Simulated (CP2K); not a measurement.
# H2O2 (hydrogen peroxide) at r2SCAN/def2-TZVPP

What is the vertical ionisation energy of H2O2 (hydrogen peroxide) at r2SCAN/def2-TZVPP? 

The results are computed with CP2K 2026.2.

**What is known from experiment.**

Hydrogen peroxide is a twisted chain in which a single O–O bond joins two hydroxyl groups turned out of a common plane. In the gas the O–O bond is 1.4518 ± 0.0006 Å long and the O–H bond 0.962 ± 0.001 Å, with an H–O–O angle of 100.0 ± 0.1° and a dihedral angle of 113.7 ± 0.2° [2]. These are equilibrium parameters, fitted to the rotational constants of HOOH, HOOD and DOOD after coupled-cluster corrections for vibration [2]. They can be compared directly with a computed minimum, though they are not wholly independent of theory.

The measured rotational constants describe the vibrating molecule. For the ground state of HOOH, A, B and C are 301730.35, 26168.41 and 25158.11 MHz, and for DOOD 165084.51, 23328.73 and 22018.50 MHz, all quoted from earlier work [2]. Vibrational averaging places them below the constants of the static equilibrium structure, so a calculation at the minimum should give larger ones.

The two hydroxyl groups can also tunnel through the trans barrier between mirror-image forms, which splits the ground state. In HOOD, studied by submillimetre and far-infrared spectroscopy in a flowing gas of mixed isotopologues at room temperature, the splitting is 173461.54 ± 0.02 MHz [2], or roughly 6 cm⁻¹. The fit includes interaction between the two sublevels and gives each its own constants: A, B and C are 212836.71, 24848.38 and 23397.99 MHz in the lower, and 212665.34, 24812.97 and 23447.92 MHz in the upper, with fit uncertainties below 0.1 MHz [2]. A static calculation has no such splitting; it appears only when the torsional motion is solved on the potential. It also depends strongly on isotope, and in HOOH is roughly twice as large.

The infrared bands belong to H₂O₂ in ices and are doubtful as frequencies of the free molecule. After electron-irradiated water ice had been warmed to 170 K and most of the water had sublimed, the residue showed the asymmetric bend at 1389 cm⁻¹, the symmetric bend at 1454 cm⁻¹ and their combination at 2848 cm⁻¹ [3]. In the crystalline water ice at 12 K the combination band lay at 2851 ± 2 cm⁻¹ and was about 45 cm⁻¹ wide [3]. Hydrogen bonding stiffens the bends, the asymmetric one most, and so puts them well above their gas-phase positions. H₂¹⁸O₂, formed at 10 K in an ice grown from acetylene, ¹⁸O₂ and hydrogen atoms, absorbed at 832 and 1384 cm⁻¹ in reflection–absorption spectra [1]; the lower band is probably the O–O stretch.

Sources

[1] "Formation of complex molecules in translucent clouds: Acetaldehyde, vinyl alcohol, ketene, and ethanol via nonenergetic processing of C2H2 ice" (2020, arXiv:2002.06971)
[2] "Accidental Interaction in the Torsional Spectrum of Singly Deuterated Hydrogen Peroxide HOOD" (2021, arXiv:2105.09186)
[3] "Formation of Hydrogen, Oxygen, and Hydrogen Peroxide in Electron Irradiated Crystalline Water Ice" (2005, arXiv:astro-ph/0511548)

The runs below aren't set against these values.

## (1) The system as given

The species is H2O2 (4 atoms), meant as a singlet with charge 0. SMILES: `OO`. The shape is that of a PBE0-D4/def2-TZVP optimisation.

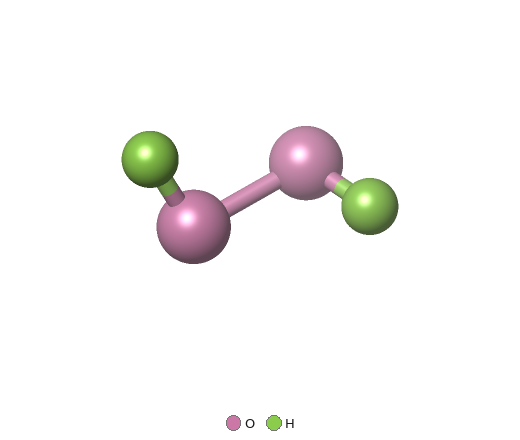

The structure, seen from a chosen angle (oxygen pink, hydrogen green).

## (2) A single-point energy at r2SCAN/def2-TZVPP

The input, molecule.inp:

```
&GLOBAL
 PROJECT molecule
 RUN_TYPE ENERGY
 PRINT_LEVEL MEDIUM
&END GLOBAL

&FORCE_EVAL
 METHOD QUICKSTEP
 &DFT
  BASIS_SET_FILE_NAME ./def2_tzvpp.basis
  POTENTIAL_FILE_NAME POTENTIAL
  # Quickstep
  &QS
   METHOD GAPW
   EPS_DEFAULT 1.0E-10
  &END QS
  # plane-wave cutoff in Ry
  &MGRID
   CUTOFF 280
   REL_CUTOFF 50
   NGRIDS 4
  &END MGRID
  # cluster boundary conditions
  &POISSON
   PERIODIC NONE
   POISSON_SOLVER MULTIPOLE
  &END POISSON
  # self-consistent field
  &SCF
   SCF_GUESS ATOMIC
   EPS_SCF 1.0E-06
   MAX_SCF 50
   &OT
    MINIMIZER DIIS
    PRECONDITIONER FULL_ALL
   &END OT
   &OUTER_SCF
    EPS_SCF 1.0E-06
    MAX_SCF 8
   &END OUTER_SCF
  &END SCF
  &XC
   &XC_FUNCTIONAL
    &MGGA_X_R2SCAN
    &END MGGA_X_R2SCAN
    &MGGA_C_R2SCAN
    &END MGGA_C_R2SCAN
   &END XC_FUNCTIONAL
  &END XC
  # extra output
  &PRINT
   &MOMENTS
    PERIODIC F
    REFERENCE COM
    MAX_MOMENT 1
   &END MOMENTS
   &MO_CUBES
    NLUMO 5
    NHOMO -1
    WRITE_CUBE F
   &END MO_CUBES
   &LOWDIN ON
   &END LOWDIN
   &HIRSHFELD OFF
   &END HIRSHFELD
  &END PRINT
 &END DFT
 &SUBSYS
  &CELL
   ABC 7.7 9.1 8.2
   PERIODIC NONE
  &END CELL
  &COORD
   O      3.480550     4.042500     4.249350
   O      4.015650     5.352000     4.425650
   H      4.153750     3.506600     4.686150
   H      4.219450     5.593400     3.513850
  &END COORD
  &KIND O
   BASIS_SET def2-TZVPP
   POTENTIAL ALL
   LEBEDEV_GRID 194
   RADIAL_GRID 100
  &END KIND
  &KIND H
   BASIS_SET def2-TZVPP
   POTENTIAL ALL
   LEBEDEV_GRID 194
   RADIAL_GRID 100
  &END KIND
 &END SUBSYS
&END FORCE_EVAL
```

The run is started by

```sh
$ OMP_NUM_THREADS=1 cp2k.psmp molecule.inp > molecule.out
```

Output:

```text
CP2K| version string:                                       CP2K version 2026.2
[...]
 GLOBAL| Method name                                                        CP2K
[...]
 GLOBAL| Run type                                                         ENERGY
[...]
 DFT| Spin restricted Kohn-Sham (RKS) calculation                            RKS
 DFT| Multiplicity                                                             1
[...]
 DFT| Charge                                                                   0
[...]
 FUNCTIONAL| MGGA_X_R2SCAN:
[...]
 FUNCTIONAL| MGGA_C_R2SCAN:
[...]
 QS| Method:                                                                GAPW
[...]
 QS| Density cutoff [a.u.]:                                                140.0
[...]
 QS| Relative density cutoff [a.u.]:                                        25.0
[...]
                             - Atoms:                                          4
[...]
                             - Spherical basis functions:                     90
[...]
 Number of electrons:                                                         18
[...]
     1 OT DIIS     0.15E+00    0.8     0.31627186      -143.0333317232 -1.43E+02
[...]
    31 OT DIIS     0.15E+00    0.9     0.00000088      -151.5427049163 -4.49E-10
  *** SCF run converged in    31 steps ***
[...]
  Overlap energy of the core charge distribution:               0.00000008864928
  Self energy of the core charge distribution:               -148.64118837347587
  Core Hamiltonian energy:                                    -11.88521114368419
  Hartree energy:                                              37.44140143815183
  Exchange-correlation energy:                                 -6.66211621545402
[...]
                     Mulliken Population Analysis
 #  Atom  Element  Kind  Atomic population                           Net charge
       1     O        1          8.232930                             -0.232930
       2     O        1          8.232789                             -0.232789
       3     H        2          0.767076                              0.232924
       4     H        2          0.767205                              0.232795
 # Total charge                             18.000000                 -0.000000
[...]
  Dipole moment [Debye]
    X=  0.1510788E+01 Y= -0.5083607E+00 Z= -0.8174946E+00  Total=      1.7914261
[...]
 WARNING : did not converge in ot_eigensolver
 number of iterations          299  exceeded maximum
 current gradient / target gradient   7.7132121519778987E-004  /    1.0000000000000001E-005
[...]
 HOMO - LUMO gap [eV] :    6.377467
 ENERGY| Total FORCE_EVAL ( QS ) energy [hartree]           -151.542704916335026
[...]
```

It took 29 s on 1 thread of Arm Neoverse V2, shared host; peak memory 0.44 GiB.

## (3) The doublet cation at the same level

The input, job.inp:

```
&GLOBAL
  PROJECT job
  RUN_TYPE ENERGY
  PRINT_LEVEL MEDIUM
&END GLOBAL
&FORCE_EVAL
  METHOD Quickstep
  &DFT
    BASIS_SET_FILE_NAME ./def2_tzvpp.basis
    POTENTIAL_FILE_NAME POTENTIAL
    CHARGE 1
    MULTIPLICITY 2
    UKS T
    &QS
      METHOD GAPW
      EPS_DEFAULT 1.0E-10
    &END QS
    &MGRID
      CUTOFF 280
      REL_CUTOFF 50
      NGRIDS 4
    &END MGRID
    &POISSON
      PERIODIC NONE
      POISSON_SOLVER MULTIPOLE
    &END POISSON
    &SCF
      SCF_GUESS ATOMIC
      EPS_SCF 1.0E-06
      MAX_SCF 50
      &OT ON
        MINIMIZER DIIS
        PRECONDITIONER FULL_ALL
      &END OT
      &OUTER_SCF
        EPS_SCF 1.0E-06
        MAX_SCF 8
      &END OUTER_SCF
    &END SCF
    &XC
      &XC_FUNCTIONAL
        &MGGA_X_R2SCAN
        &END MGGA_X_R2SCAN
        &MGGA_C_R2SCAN
        &END MGGA_C_R2SCAN
      &END XC_FUNCTIONAL
    &END XC
    &PRINT
      &MOMENTS
        PERIODIC F
        REFERENCE COM
        MAX_MOMENT 1
      &END MOMENTS
      &MO_CUBES
        NLUMO 1
        NHOMO -1
        WRITE_CUBE F
      &END MO_CUBES
      &LOWDIN ON
      &END LOWDIN
      &HIRSHFELD OFF
      &END HIRSHFELD
      &MO_MOLDEN ON
        NDIGITS 8
        NLUMO 1
      &END MO_MOLDEN
    &END PRINT
  &END DFT
  &SUBSYS
    &CELL
      ABC [angstrom] 7.7 9.1 8.2
      PERIODIC NONE
    &END CELL
    &COORD
      O     -0.486800    -0.581100     0.030600
      O      0.048300     0.728400     0.206900
      H      0.186400    -1.117000     0.467400
      H      0.252100     0.969800    -0.704900
    &END COORD
    &TOPOLOGY
      &CENTER_COORDINATES
      &END CENTER_COORDINATES
    &END TOPOLOGY
    &KIND O
      BASIS_SET def2-TZVPP
      POTENTIAL ALL
      LEBEDEV_GRID 194
      RADIAL_GRID 100
    &END KIND
    &KIND H
      BASIS_SET def2-TZVPP
      POTENTIAL ALL
      LEBEDEV_GRID 194
      RADIAL_GRID 100
    &END KIND
  &END SUBSYS
&END FORCE_EVAL
```

The run is started by

```sh
$ OMP_NUM_THREADS=1 cp2k.psmp -i job.inp -o job.out
```

Output, shortened:

```text
CP2K| version string:                                       CP2K version 2026.2
[...]
 GLOBAL| Method name                                                        CP2K
[...]
 GLOBAL| Run type                                                         ENERGY
[...]
 DFT| Spin unrestricted (spin-polarized) Kohn-Sham calculation               UKS
 DFT| Multiplicity                                                             2
[...]
 DFT| Charge                                                                   1
[...]
 FUNCTIONAL| MGGA_X_R2SCAN:
[...]
 FUNCTIONAL| MGGA_C_R2SCAN:
[...]
 QS| Method:                                                                GAPW
[...]
 QS| Density cutoff [a.u.]:                                                140.0
[...]
 QS| Relative density cutoff [a.u.]:                                        25.0
[...]
                             - Atoms:                                          4
[...]
                             - Spherical basis functions:                     90
[...]
 Number of electrons:                                                          9
[...]
     1 OT DIIS     0.15E+00    1.6     0.17522402      -141.2321305400 -1.41E+02
[...]
    21 OT DIIS     0.15E+00    1.7     0.00000041      -151.1287005376 -8.52E-10
  *** SCF run converged in    21 steps ***
[...]
  Overlap energy of the core charge distribution:               0.00000008864928
  Self energy of the core charge distribution:               -148.64118837347587
  Core Hamiltonian energy:                                    -12.49195858900949
  Hartree energy:                                              38.26017129907680
  Exchange-correlation energy:                                 -6.31108896234122
[...]
 WARNING : did not converge in ot_eigensolver
 number of iterations          299  exceeded maximum
 current gradient / target gradient   7.4529293724016169E-005  /    1.0000000000000001E-005
[...]
                     Mulliken Population Analysis
 #  Atom  Element  Kind  Atomic population (alpha,beta) Net charge  Spin moment
       1     O        1         4.166604     3.669514     0.163883     0.497090
[...]
  Dipole moment [Debye]
    X=  0.1645897E+01 Y= -0.5552370E+00 Z= -0.8939070E+00  Total=      1.9535442
[...]
 HOMO - LUMO gap [eV] :    1.669885
 ENERGY| Total FORCE_EVAL ( QS ) energy [hartree]           -151.128700537579164
[...]
```

Wall time 2.1 min (1 thread of Arm Neoverse V2, shared host); peak memory 0.54 GiB.

## (4) Results

Level: r2SCAN/def2-TZVPP.

| quantity | value |
| --- | --- |
| singlet H2O2: total energy | -151.54270 Eh |
| singlet H2O2: dipole moment | 1.79 D |
| singlet H2O2: HOMO energy | -6.61 eV |
| singlet H2O2: LUMO energy | -0.23 eV |
| singlet H2O2: HOMO–LUMO gap | 6.38 eV |
| doublet cation: total energy | -151.12870 Eh |
| doublet cation: HOMO energy (highest over α and β) | -17.57 eV |
| doublet cation: LUMO energy (lowest over α and β) | -15.91 eV |
| doublet cation: ⟨S²⟩ | 0.754 |
| vertical ionisation energy (to the doublet cation) | 11.266 eV |

The vertical ionisation energy comes to 11.27 eV (1087 kJ/mol). The negative HOMO energy of the first species, 6.61 eV, lies 4.65 eV below that difference. Mulliken charges (singlet H2O2) run from -0.23 on O1 to +0.23 on H3; they depend strongly on the basis. Mulliken charges (doublet cation) run from +0.16 on O2 to +0.34 on H4.
